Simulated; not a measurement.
# Lu on the Zn site in ZnO: how the atoms around it move

Lu on the Zn site in ZnO, a crystal with space group P6₃mc: charge state +1, in a supercell of 72 atoms. The atoms were relaxed with r²SCAN.

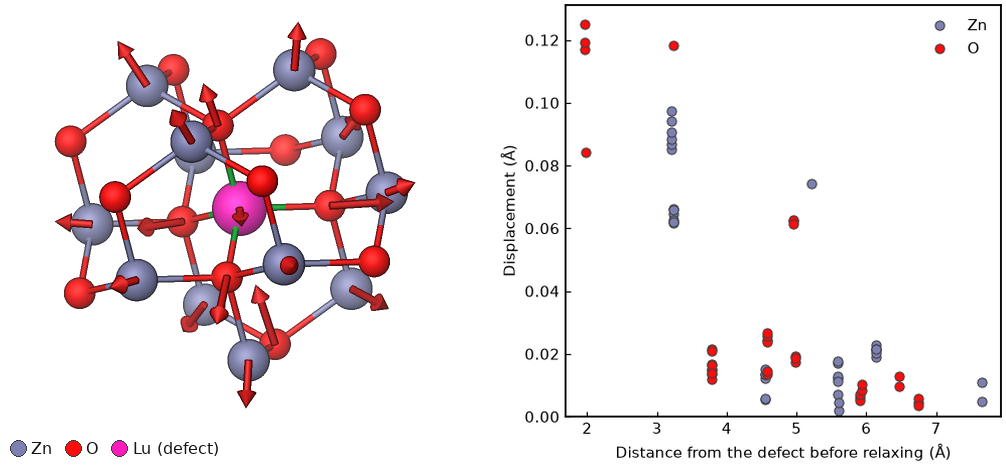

Left: the surroundings of the defect before relaxing, with arrows 12 times as long as the displacements. Right: how far each other atom moves.

The nearest neighbours of the Lu atom are four O. Their distance from it grows from 1.97 to 2.08 Å on average. The largest displacement of another atom is 0.13 Å; beyond 4.9 Å, half the shortest distance between a defect and its periodic image, no atom moves by more than 0.08 Å.

Run time: 4 min on 4 threads of Arm Neoverse V2, shared host (relaxation of atoms, r2SCAN, LuZn35O36, 72 atoms, charge +1, k-mesh 1×1×1, cutoff 500 eV).
